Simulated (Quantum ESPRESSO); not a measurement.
# Band extrema and thermoelectric coefficients of Si

Wanted: the gap, valleys, effective masses and constant-relaxation-time transport of Si.

Calculated with Quantum ESPRESSO 7.5; DFT PBEsol, scalar-relativistic, plane waves, GBRV ultrasoft pseudopotentials.

**Measured values to reproduce.**

“Enhanced near-infrared absorber: two-step fabricated structured black silicon and its device application” (2018, pmc:6179974) reports for Si, diamond cubic, by absorptance spectroscopy with Tauc analysis (unstructured n-type silicon wafer, reference for black silicon, 300 K): band gap (indirect optical gap from Tauc plot of Kubelka-Munk function) 1.12 eV [Extrapolated Tauc tangent of Kubelka-Munk function at room temperature; phonon-assisted …].

## Step 1: Starting point

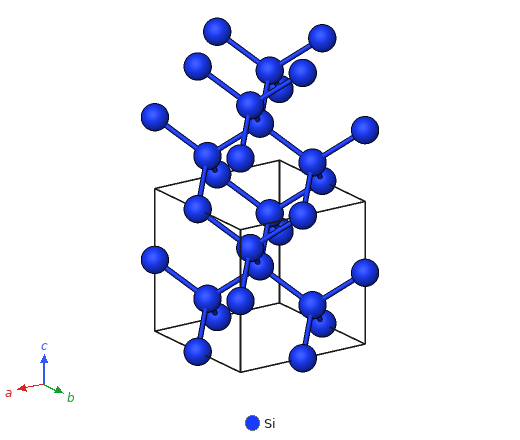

The starting structure, seen from a free direction (silicon blue). 1×1×2 cells are drawn. This picture shows the conventional cell, with its axes. Some periodic images of atoms are drawn too.

## Step 2: A first look on a coarse mesh

A cheap first run: it tells metal from semiconductor and sets the mesh and the occupations of what follows.

probe.in

```
 &control
    calculation='scf',
    prefix='x',
    outdir='./tmp',
    pseudo_dir='./pseudo',
    tprnfor=.true.,
    tstress=.true.,
    verbosity='high',
 /
 &system
    ibrav=0,
    nat=2,
    ntyp=1,
    ecutwfc=40.0,
    ecutrho=240.0,
    occupations='smearing',
    smearing='gaussian',
    degauss=0.01,
 /
 &electrons
    conv_thr=1.0d-07,
    mixing_beta=0.7,
    electron_maxstep=100,
 /
ATOMIC_SPECIES
 Si     28.0850  Si.upf
CELL_PARAMETERS angstrom
     0.000000000    2.715500000    2.715500000
     2.715500000    0.000000000    2.715500000
     2.715500000    2.715500000    0.000000000
ATOMIC_POSITIONS crystal
 Si     0.000000000   0.000000000   0.000000000
 Si     0.250000000   0.250000000   0.250000000
K_POINTS automatic
 6 6 6 0 0 0
```

On the command line:

```
$ OMP_NUM_THREADS=1 mpirun -n 4 pw.x -nk 4 -in probe.in > probe.out
```

What it wrote:

```text
Program PWSCF v.7.5

     This program is part of the open-source Quantum ESPRESSO suite
     for quantum simulation of materials; please cite
         "P. Giannozzi et al., J. Phys.:Condens. Matter 21 395502 (2009);
         "P. Giannozzi et al., J. Phys.:Condens. Matter 29 465901 (2017);
         "P. Giannozzi et al., J. Chem. Phys. 152 154105 (2020);
     in publications or presentations arising from this work. More details at

     Message from routine setup:
     using ibrav=0 with symmetry is DISCOURAGED, use correct ibrav instead

     G-vector sticks info
     --------------------
     sticks:   dense  smooth     PW     G-vecs:    dense   smooth      PW
     Sum         859     583    187                16889     9257    1639

     Using Slab Decomposition

     bravais-lattice index     =            0
     lattice parameter (alat)  =       7.2571  a.u.
     unit-cell volume          =     270.2564 (a.u.)^3
     number of atoms/cell      =            2
     number of atomic types    =            1
     number of electrons       =         8.00
     number of Kohn-Sham states=            8
     kinetic-energy cutoff     =      40.0000  Ry
     charge density cutoff     =     240.0000  Ry
     scf convergence threshold =      1.0E-07
     mixing beta               =       0.7000
     number of iterations used =            8  plain     mixing
     Exchange-correlation= SLA  PW   PSX  PSC
                           (   1   4  10   8   0   0   0)

     celldm(1)=   7.257109  celldm(2)=   0.000000  celldm(3)=   0.000000
     celldm(4)=   0.000000  celldm(5)=   0.000000  celldm(6)=   0.000000

     crystal axes: (cart. coord. in units of alat)
               a(1) = (   0.000000   0.707107   0.707107 )
               a(2) = (   0.707107   0.000000   0.707107 )
               a(3) = (   0.707107   0.707107   0.000000 )

     reciprocal axes: (cart. coord. in units 2 pi/alat)
               b(1) = ( -0.707107  0.707107  0.707107 )
               b(2) = (  0.707107 -0.707107  0.707107 )
               b(3) = (  0.707107  0.707107 -0.707107 )

     PseudoPot. # 1 for Si read from file:
     ./pseudo/Si.upf
     Pseudo is Ultrasoft + core correction, Zval =  4.0
     Using radial grid of  899 points,  6 beta functions with:
                l(1) =   0
                l(2) =   0
                l(3) =   1
                l(4) =   1
                l(5) =   2
                l(6) =   2
     Q(r) pseudized with  8 coefficients,  rinner =    0.900   0.900   0.900
                                                       0.900   0.900

     atomic species   valence    mass     pseudopotential
     Si                4.00    28.08500     Si( 1.00)

     48 Sym. Ops., with inversion, found (24 have fractional translation)

                                    s                        frac. trans.

      isym =  1     identity

 cryst.   s( 1) = (     1          0          0      )
                  (     0          1          0      )
                  (     0          0          1      )

 cart.    s( 1) = (  1.0000000 -0.0000000  0.0000000 )
                  ( -0.0000000  1.0000000  0.0000000 )
                  ( -0.0000000  0.0000000  1.0000000 )

      isym =  2     180 deg rotation - cart. axis [0,0,1]

 cryst.   s( 2) = (     0          1         -1      )
                  (     1          0         -1      )
                  (     0          0         -1      )

 cart.    s( 2) = ( -1.0000000  0.0000000  0.0000000 )
                  (  0.0000000 -1.0000000  0.0000000 )
                  (  0.0000000 -0.0000000  1.0000000 )

      isym =  3     180 deg rotation - cart. axis [0,1,0]

 cryst.   s( 3) = (     0         -1          1      )
                  (     0         -1          0      )
                  (     1         -1          0      )

 cart.    s( 3) = ( -1.0000000 -0.0000000 -0.0000000 )
                  (  0.0000000  1.0000000 -0.0000000 )
                  (  0.0000000  0.0000000 -1.0000000 )

      isym =  4     180 deg rotation - cart. axis [1,0,0]

 cryst.   s( 4) = (    -1          0          0      )
                  (    -1          0          1      )
                  (    -1          1          0      )

 cart.    s( 4) = (  1.0000000  0.0000000 -0.0000000 )
                  ( -0.0000000 -1.0000000 -0.0000000 )
                  ( -0.0000000 -0.0000000 -1.0000000 )

      isym =  5     180 deg rotation - cart. axis [1,1,0]

 cryst.   s( 5) = (    -1          0          1      )    f =( -0.2500000 )
                  (     0         -1          1      )       ( -0.2500000 )
                  (     0          0          1      )       ( -0.2500000 )

 cart.    s( 5) = ( -0.0000000  1.0000000 -0.0000000 )    f =( -0.3535534 )
                  (  1.0000000 -0.0000000 -0.0000000 )       ( -0.3535534 )
                  (  0.0000000 -0.0000000 -1.0000000 )       ( -0.3535534 )

      isym =  6     180 deg rotation - cart. axis [1,-1,0]

 cryst.   s( 6) = (     0         -1          0      )    f =( -0.2500000 )
                  (    -1          0          0      )       ( -0.2500000 )
                  (     0          0         -1      )       ( -0.2500000 )

 cart.    s( 6) = (  0.0000000 -1.0000000 -0.0000000 )    f =( -0.3535534 )
                  ( -1.0000000  0.0000000 -0.0000000 )       ( -0.3535534 )
                  ( -0.0000000  0.0000000 -1.0000000 )       ( -0.3535534 )

      isym =  7      90 deg rotation - cart. axis [0,0,-1]

 cryst.   s( 7) = (     0          1          0      )    f =( -0.2500000 )
                  (     0          1         -1      )       ( -0.2500000 )
                  (    -1          1          0      )       ( -0.2500000 )

 cart.    s( 7) = (  0.0000000  1.0000000  0.0000000 )    f =( -0.3535534 )
                  ( -1.0000000 -0.0000000  0.0000000 )       ( -0.3535534 )
                  ( -0.0000000 -0.0000000  1.0000000 )       ( -0.3535534 )

      isym =  8      90 deg rotation - cart. axis [0,0,1]

 cryst.   s( 8) = (     1          0         -1      )    f =( -0.2500000 )
                  (     1          0          0      )       ( -0.2500000 )
                  (     1         -1          0      )       ( -0.2500000 )

 cart.    s( 8) = ( -0.0000000 -1.0000000  0.0000000 )    f =( -0.3535534 )
                  (  1.0000000  0.0000000  0.0000000 )       ( -0.3535534 )
                  (  0.0000000  0.0000000  1.0000000 )       ( -0.3535534 )

      isym =  9     180 deg rotation - cart. axis [1,0,1]

 cryst.   s( 9) = (    -1          1          0      )    f =( -0.2500000 )
[...]
occupation numbers
     1.0000   0.9984   0.9984   0.9984   0.0000   0.0000   0.0000   0.0000

          k = 0.1179 0.1179-0.1179 (  1167 PWs)   bands (ev):

    -5.4721   3.7538   5.6987   5.6987   8.4405   9.3227   9.3227  11.5466

     occupation numbers
     1.0000   1.0000   1.0000   1.0000   0.0000   0.0000   0.0000   0.0000

          k = 0.2357 0.2357-0.2357 (  1149 PWs)   bands (ev):

    -4.4516   0.7874   5.1471   5.1471   7.8430   9.6061   9.6061  13.8605

     occupation numbers
     1.0000   1.0000   1.0000   1.0000   0.0000   0.0000   0.0000   0.0000

          k =-0.3536-0.3536 0.3536 (  1158 PWs)   bands (ev):

    -3.4863  -0.8608   4.9492   4.9492   7.6164   9.4314   9.4314  13.6699

     occupation numbers
     1.0000   1.0000   1.0000   1.0000   0.0000   0.0000   0.0000   0.0000

          k = 0.2357 0.0000-0.0000 (  1162 PWs)   bands (ev):

    -5.3489   4.1107   4.9462   4.9462   7.7797  10.3764  10.4651  10.4651

     occupation numbers
     1.0000   1.0000   1.0000   1.0000   0.0000   0.0000   0.0000   0.0000

          k = 0.3536 0.1179-0.1179 (  1151 PWs)   bands (ev):

    -4.5303   1.6996   4.1360   4.3910   8.0368  10.1456  10.6111  11.1876

     occupation numbers
     1.0000   1.0000   1.0000   1.0000   0.0000   0.0000   0.0000   0.0000

          k =-0.2357-0.4714 0.4714 (  1153 PWs)   bands (ev):

    -3.3292  -0.4856   3.3454   4.3632   8.1074  10.2050  10.7220  12.4973

     occupation numbers
     1.0000   1.0000   1.0000   1.0000   0.0000   0.0000   0.0000   0.0000

          k =-0.1179-0.3536 0.3536 (  1156 PWs)   bands (ev):

    -3.7182   0.1191   3.0699   4.8477   8.5290  10.2034  10.3293  13.3569

     occupation numbers
     1.0000   1.0000   1.0000   1.0000   0.0000   0.0000   0.0000   0.0000

          k = 0.0000-0.2357 0.2357 (  1147 PWs)   bands (ev):

[...]
occupation numbers
[...]
k = 0.4714 0.0000-0.0000 (  1150 PWs)   bands (ev):

[...]
occupation numbers
[...]
k =-0.1179-0.5893 0.5893 (  1149 PWs)   bands (ev):

[...]
occupation numbers
[...]
k =-0.0000-0.4714 0.4714 (  1141 PWs)   bands (ev):

[...]
occupation numbers
[...]
k =-0.7071 0.0000 0.0000 (  1162 PWs)   bands (ev):

    -1.6762  -1.6762   3.2787   3.2787   6.7483   6.7483  16.2054  16.2054

     occupation numbers
     1.0000   1.0000   1.0000   1.0000   0.0006   0.0006   0.0000   0.0000

          k =-0.2357-0.4714 0.7071 (  1151 PWs)   bands (ev):

    -3.5356   0.5006   2.5362   3.8297   8.9315   9.7689  10.3321  13.1742

     occupation numbers
     1.0000   1.0000   1.0000   1.0000   0.0000   0.0000   0.0000   0.0000

          k =-0.1179-0.3536 0.5893 (  1152 PWs)   bands (ev):

    -2.5420  -0.7076   2.0931   3.3553   9.4179   9.6440  12.1758  12.6087

     occupation numbers
     1.0000   1.0000   1.0000   1.0000   0.0000   0.0000   0.0000   0.0000

          k =-0.7071 0.2357 0.0000 (  1154 PWs)   bands (ev):

    -1.5522  -1.5522   2.4598   2.4598   8.8135   8.8135  12.8535  12.8535

     occupation numbers
     1.0000   1.0000   1.0000   1.0000   0.0000   0.0000   0.0000   0.0000

     the Fermi energy is     6.4372 ev

!    total energy              =     -19.11811408 Ry
     estimated scf accuracy    <          6.4E-09 Ry
     smearing contrib. (-TS)   =      -0.00000218 Ry
     internal energy E=F+TS    =     -19.11811190 Ry

     The total energy is F=E-TS. E is the sum of the following terms:
     one-electron contribution =       5.10760300 Ry
     hartree contribution      =       1.09917292 Ry
     xc contribution           =      -8.52903724 Ry
     ewald contribution        =     -16.79585058 Ry

     convergence has been achieved in   5 iterations

     Forces acting on atoms (cartesian axes, Ry/au):

     atom    1 type  1   force =     0.00000000   -0.00000000    0.00000000
     atom    2 type  1   force =    -0.00000000    0.00000000   -0.00000000
     The non-local contrib.  to forces
     atom    1 type  1   force =     0.00000000   -0.00000000   -0.00000000
     atom    2 type  1   force =     0.00000000    0.00000000   -0.00000000
     The ionic contribution  to forces
     atom    1 type  1   force =     0.00000000    0.00000000    0.00000000
     atom    2 type  1   force =     0.00000000   -0.00000000    0.00000000
     The local contribution  to forces
     atom    1 type  1   force =     0.00000000    0.00000000    0.00000000
     atom    2 type  1   force =     0.00000000   -0.00000000    0.00000000
     The core correction contribution to forces
     atom    1 type  1   force =    -0.00000000   -0.00000000   -0.00000000
     atom    2 type  1   force =    -0.00000000    0.00000000   -0.00000000
     The Hubbard contrib.    to forces
     atom    1 type  1   force =     0.00000000    0.00000000    0.00000000
     atom    2 type  1   force =     0.00000000    0.00000000    0.00000000
     The SCF correction term to forces
     atom    1 type  1   force =    -0.00000000   -0.00000000   -0.00000000
     atom    2 type  1   force =     0.00000000   -0.00000000    0.00000000

     Total force =     0.000000     Total SCF correction =     0.000000

     Computing stress (Cartesian axis) and pressure

          total   stress  (Ry/bohr**3)                   (kbar)     P=        1.32
   0.00000897   0.00000000  -0.00000000            1.32        0.00       -0.00
   0.00000000   0.00000897   0.00000000            0.00        1.32        0.00
   0.00000000  -0.00000000   0.00000897            0.00       -0.00        1.32

     kinetic stress (kbar)   2193.30      0.00      0.00
                                0.00   2193.30      0.00
                                0.00      0.00   2193.30

     local   stress (kbar)   -288.74      0.00      0.00
                                0.00   -288.74      0.00
                                0.00      0.00   -288.74

     nonloc. stress (kbar)   1939.71     -0.00     -0.00
                               -0.00   1939.71     -0.00
                               -0.00     -0.00   1939.71

     hartree stress (kbar)    199.43      0.00      0.00
                                0.00    199.43     -0.00
                                0.00     -0.00    199.43

     exc-cor stress (kbar)    993.65      0.00     -0.00
                                0.00    993.65     -0.00
                               -0.00     -0.00    993.65

     corecor stress (kbar)  -1988.62     -0.00      0.00
                               -0.00  -1988.62      0.00
                                0.00      0.00  -1988.62

     ewald   stress (kbar)  -3047.42     -0.00     -0.00
                               -0.00  -3047.42      0.00
                               -0.00      0.00  -3047.42

     hubbard stress (kbar)      0.00      0.00      0.00
                                0.00      0.00      0.00
                                0.00      0.00      0.00

     DFT-D   stress (kbar)      0.00      0.00      0.00
[...]
XDM     stress (kbar)      0.00      0.00      0.00
[...]
dft-nl  stress (kbar)      0.00      0.00      0.00
                                0.00      0.00      0.00
                                0.00      0.00      0.00

     TS-vdW  stress (kbar)      0.00      0.00      0.00
                                0.00      0.00      0.00
                                0.00      0.00      0.00

     MDB     stress (kbar)      0.00      0.00      0.00
                                0.00      0.00      0.00
                                0.00      0.00      0.00

     3D-RISM stress (kbar)      0.00      0.00      0.00
                                0.00      0.00      0.00
                                0.00      0.00      0.00

     Writing all to output data dir ./tmp/x.save/ :
     XML data file, charge density, pseudopotentials, collected wavefunctions

   JOB DONE.
```

It took 1.6 s on 4 MPI ranks of Arm Neoverse V1, shared host; peak memory 0.08 GiB.

Numbers from this step:

| Item | Value |
| --- | --- |
| free energy | -260.1152 eV |
| energy per atom | -130.0576 eV |
| volume per atom | 20.02 Å³ |
| pressure | 0.132 GPa |
| gap on the ground-state mesh | 0.5940 eV |

The cell starts near rest (0.1 GPa), and the mesh shows a gap of 0.59 eV.

[end of part 1 of 5]

[Launcher and loader lines and one remark on files are left out of these logs.]

[Logs are printed without paths, hosts, clocks, repeated set-up lines and the standing remarks that a program may print on its own settings, such as how far it seeks lower states.]

[Hosts, paths, dates, database ids (printed as entryN), source tags and the programs' standing remarks are cut or masked in the printed files.]
